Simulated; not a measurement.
**Single-point calculation of LaRh3B2**

- system: LaRh3B2 (P6/mmm, 6 atoms in the cell)
- method: DFT PBEsol, scalar-relativistic, plane waves, PAW, no spin polarisation

The structure derives from an entry of the Crystallography Open Database. Figures and captions count atoms from 1; the log counts them from 0 in places.

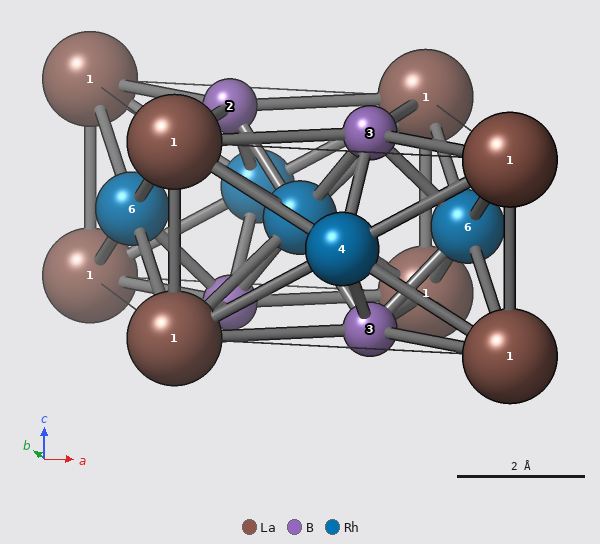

The structure (ball-and-stick view of the cell of the calculation, seen slightly off an axis; atoms are numbered from 1 in the order of the input). An atom can appear more than once, as a periodic image.

**Input**
```yaml
crystal:
  lattice:
    - [5.50121801, 0.0, 0.0]
    - [-2.750609, 4.76419455, 0.0]
    - [0.0, 0.0, 3.15143572]
  atoms:
    - { symbol: La, position: [0.0, 0.0, 0.0] }
    - { symbol: B, position: [0.3333333333, 0.6666666667, 0.0] }
    - { symbol: B, position: [0.6666666667, 0.3333333333, 0.0] }
    - { symbol: Rh, position: [0.5, 0.0, 0.5] }
    - { symbol: Rh, position: [0.5, 0.5, 0.5] }
    - { symbol: Rh, position: [0.0, 0.5, 0.5] }
basis:
  ecutwfc: 420
kpoints:
  mp_grid: { grid: [6, 6, 6] }
hamiltonian:
  xc: pbesol
scf:
  occupations: { method: gaussian, width: 0.1 }
output:
  forces: true
  stress: true
  eigenvalues: true
```

Run on 8 threads of Arm Neoverse V1, 24 GiB of memory available, shared host.

Launched with:
```bash
dft run input.yaml --threads 8 --pin off --max-ram 14336MiB --backend cpu --events-out ev --progress --plain --runs-dir out
```

**What the program printed**
```
Engine: dft, aarch64-unknown-linux-gnu
Pseudopotentials: kind: paw
Pseudopotential: La, paw, valence charge 11, recommended cutoff 420 eV (normal), La.paw
Pseudopotential: B, paw, valence charge 3, recommended cutoff 420 eV (normal), B.paw
Pseudopotential: Rh, paw, valence charge 17, recommended cutoff 420 eV (normal), Rh.paw
Functional definition: PBEsol
  exchange = pbesol_x
  correlation = pbesol_c
Crystal: 6 atoms, lattice volume = 82.596 Å³
Basis set: ecut = 420 eV, 1601 PW (Γ), exchange–correlation on 80×80×48 points (8 copies of the dense FFT grid, shifted against one another)
Bands: 41, of which v1, the nominal top of the filled ones, is band 34 counted from 1 (33 counted from 0)
Symmetry: 24 space group operations
Space group: P6/mmm (ITA 191), of the structure as read, at distance tolerance 4.4e-5 Å
k-points: 28 of 216
Non-local potential: La, projectors of the file, l = 0: 3, l = 1: 2, l = 2: 2, l = 3: 3
Non-local potential: B, projectors of the file, l = 0: 2, l = 1: 2, l = 2: 1
Non-local potential: Rh, projectors of the file, l = 0: 3, l = 1: 2, l = 2: 2, l = 3: 1
PAW form: soft (Blöchl's): semilocal exchange-correlation on the pseudo side does not see the compensation charge
PAW frozen core: La, regenerated for the run's functional, and the local potential with it (the file was generated under x = pbe(κ = 0.804, μ = 0.2195149727645171), c = pbe(β = 0.06672455060314922))
PAW frozen core: B, regenerated for the run's functional, and the local potential with it (the file was generated under x = pbe(κ = 0.804, μ = 0.2195149727645171), c = pbe(β = 0.06672455060314922))
PAW frozen core: Rh, regenerated for the run's functional, and the local potential with it (the file was generated under x = pbe(κ = 0.804, μ = 0.2195149727645171), c = pbe(β = 0.06672455060314922))
PAW one-centre angular grid: La, 590 points (default); XC on 64 Gauss nodes
PAW one-centre angular grid: B, 110 points (default); XC on 64 Gauss nodes
PAW one-centre angular grid: Rh, 590 points (default); XC on 64 Gauss nodes
Initial density: superposition of atomic densities (neutral atoms: chi_scale 0, normalization atom), corrected by the library's trained network
Initial wavefunctions: pseudopotential atomic-orbital guess
Functional: x = pbesol(κ = 0.804, μ = 0.12345679012345678), c = pbesol(β = 0.046)
SCF iter   1: F=—  HF=-25487.039671 eV  |F-HF|=—  |Δ(HF+E_count)|=         —  Δρ=6.73e-3  dr2=2.19e-2  ethr=1.77e-3  ⟨swp⟩=4.6  Hψ=3954  notcnv=0
preconditioner: auto → Kerker (q_TF=auto, 2.641 Å⁻¹)  [metal: Δε(μ)=0.036 eV  Ē_g=7.203 eV  σ=0.100 eV  W_gap=0.20  n_scr=32 (ndim 8)  ℏωp=26.5 eV  f_vac=0.000  D(μ)=2.32/eV (n_scr^D=8)]
SCF iter   2: F=—  HF=-25487.035771 eV  |F-HF|=—  |Δ(HF+E_count)|=   3.90e-3  Δρ=3.46e-3  dr2=6.27e-3  ethr=3.22e-5  ⟨swp⟩=2.1  Hψ=2054  notcnv=0
SCF iter   3: F=—  HF=-25487.033603 eV  |F-HF|=—  |Δ(HF+E_count)|=   2.17e-3  Δρ=5.78e-4  dr2=2.98e-4  ethr=9.21e-6  ⟨swp⟩=2.0  Hψ=1590  notcnv=0
SCF iter   4: F=—  HF=-25487.033532 eV  |F-HF|=—  |Δ(HF+E_count)|=   7.16e-5  Δρ=1.63e-4  dr2=2.29e-5  ethr=4.38e-7  ⟨swp⟩=2.0  Hψ=1909  notcnv=0
SCF iter   5: F=—  HF=-25487.033517 eV  |F-HF|=—  |Δ(HF+E_count)|=   1.45e-5  Δρ=4.71e-5  dr2=2.32e-6  ethr=3.37e-8  ⟨swp⟩=2.0  Hψ=1796  notcnv=0
SCF iter   6: F=—  HF=-25487.033517 eV  |F-HF|=—  |Δ(HF+E_count)|=   3.85e-7  Δρ=9.48e-6  dr2=1.12e-7  ethr=3.41e-9  ⟨swp⟩=2.0  Hψ=1497  notcnv=0
SCF iter   7: F=-25487.033517 eV  HF=-25487.033517 eV  |F-HF|=3.51e-9  |Δ(HF+E_count)|=   2.25e-8  Δρ=2.95e-6  dr2=6.64e-9  ethr=1.47e-10  ⟨swp⟩=8.9  Hψ=4718  notcnv=0
SCF 1 converged in 7 iterations: F = -25487.033517 eV  dr2 = 6.64e-9
  greatest PAW one-centre occupation: 1.000 electrons in one spin orbital (limit 2), on the Rh atom at site 5 (counted from 0), in its partial waves of l = 0
```

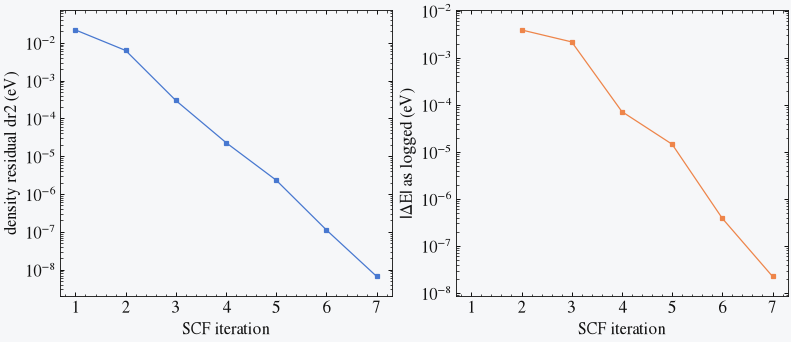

Convergence of the self-consistent field: density residual dr2 and size of the energy change against the SCF iteration. The residual falls at every step.

```
SCF converged after 7 iterations
Free energy (F): -25487.033517 eV
Harris-Foulkes:  -25487.033517 eV  (|F-HF|=3.51e-9)
Internal energy: -25487.021789 eV  (E = F + TS)
E sigma→0 (E₀):  -25487.027653 eV
Entropy (-TS):   -0.011728 eV (-1.955 meV/atom)
Fermi energy:    17.771522 eV
--- Per-component energies (eV) ---
  E_band       = -382.046063
  E_kinetic    = 2009.206485
  E_local      = -6490.535287  (includes V_loc(G=0)·N_el)
  E_nonlocal   = 1190.225489
  E_hartree    = 2428.261791
  E_xc         = -865.956106
  E_vxc        = -1059.854375  (∫ρ·V_xc dr)
  E_paw        = -16052.603290  (= ΣΔE_a)
  E_vpaw       = -887.610675  (= ΣTr[D̂ρ^β])
  E_aug_tail   = 0.002512  (compensation charges beyond the density's cutoff)
  E_ewald      = -7706.650914
  E_core_change = 1.027530  (= ΣΔE_core)
  E_smearing   = -0.011728  (= −TS)
  E_closure    = -0.000000  (closes the sum)
  Σ components = -25487.033517   (vs F -25487.033517, Δ=0.00e0)
--- Forces (eV/Å), atoms counted from 1 ---
  atom   1  La     0.00000000    -0.00000000     0.00000000
  atom   2  B      0.00000000     0.00000000     0.00000000
  atom   3  B     -0.00000000    -0.00000000     0.00000000
  atom   4  Rh    -0.00000000     0.00000000     0.00000000
  atom   5  Rh     0.00000000    -0.00000000     0.00000000
  atom   6  Rh     0.00000000     0.00000000     0.00000000
  max |Σ_I F_I| component: 9.25e-18 eV/Å
--- Stress (GPa, compression-positive) ---
       -6.852271      -0.000000       0.000000
       -0.000000      -6.852271       0.000000
        0.000000       0.000000      -5.218171
  P = ⅓ Tr σ = -6.3076 GPa (-63.076 kbar)
--- Band table (eV; the first three rows and the last of 28) ---
  k-point 0: bands = ["-60.6812", "-60.6368", "-60.6368", "-29.0377", "-28.7031", "-28.7031", "-28.5899", "-28.5378", "-28.5378", "-28.4137", "-28.4137", "-28.3065", "-14.4315", "1.7944", "1.7944", "3.0784", "7.6038", "11.6994", "11.6994", "11.8036", "12.3599", "12.7577", "13.5530", "13.8818", "13.8818", "15.1719", "15.1719", "16.1346", "16.1346", "16.7082", "16.7082", "16.9498", "17.8514", "17.8514", "18.3430", "18.4703", "19.0442", "19.8987", "19.8987", "19.9216", "19.9216"]
  k-point 1: bands = ["-60.6800", "-60.6357", "-60.6357", "-29.0353", "-28.7009", "-28.7009", "-28.6109", "-28.5573", "-28.5573", "-28.4120", "-28.4120", "-28.3051", "-14.3298", "1.8804", "1.8804", "2.2264", "8.0330", "10.5969", "12.1665", "12.1665", "12.6395", "13.7723", "14.0841", "14.0908", "14.0908", "14.4442", "14.4442", "16.2097", "16.2097", "16.3341", "16.3341", "16.6918", "18.3515", "18.4493", "18.4493", "18.4854", "19.3778", "19.6495", "19.6495", "20.0282", "20.0282"]
  k-point 2: bands = ["-60.6776", "-60.6334", "-60.6334", "-29.0304", "-28.6965", "-28.6965", "-28.6529", "-28.5961", "-28.5961", "-28.4086", "-28.4086", "-28.3023", "-14.1154", "0.8202", "2.0590", "2.0590", "9.1789", "9.6241", "12.0404", "13.1922", "13.1922", "13.5390", "13.5390", "14.7304", "14.7877", "14.7877", "15.2243", "15.9763", "15.9763", "16.2436", "16.3661", "16.3661", "17.5219", "17.5219", "17.6854", "18.3684", "18.6892", "18.6892", "20.2528", "20.6644", "20.6644"]
  k-point 27: bands = ["-60.6544", "-60.6544", "-60.6322", "-28.8453", "-28.8453", "-28.6469", "-28.6446", "-28.6446", "-28.6156", "-28.4562", "-28.3723", "-28.3723", "-14.0052", "0.2695", "2.1776", "2.1776", "10.0784", "10.0784", "12.2273", "12.2273", "13.0695", "13.8735", "13.8735", "13.9979", "14.2604", "14.2604", "14.3366", "16.1110", "16.1110", "16.4299", "16.4299", "16.4311", "17.2696", "17.4019", "17.4019", "17.9076", "19.6313", "20.1789", "20.1789", "20.6180", "20.9698"]
```

**Summary**

- outcome: converged
- space group (tolerance 0.01 Å): P6/mmm (191)
- electrons treated: 68
- free energy: −25487.0335 eV
- Fermi energy: 17.772 eV
- gap on the k-point mesh: none (metallic)
- pressure: −6.31 GPa
- largest force (length of the vector): under 0.001 eV/Å
- wall time: 1.1 s (CPU time 6.5 s)
- peak memory: 0.55 GiB

**Notes**

The cell is under a tension of 6.3 GPa at this level, so it is not at its equilibrium volume.
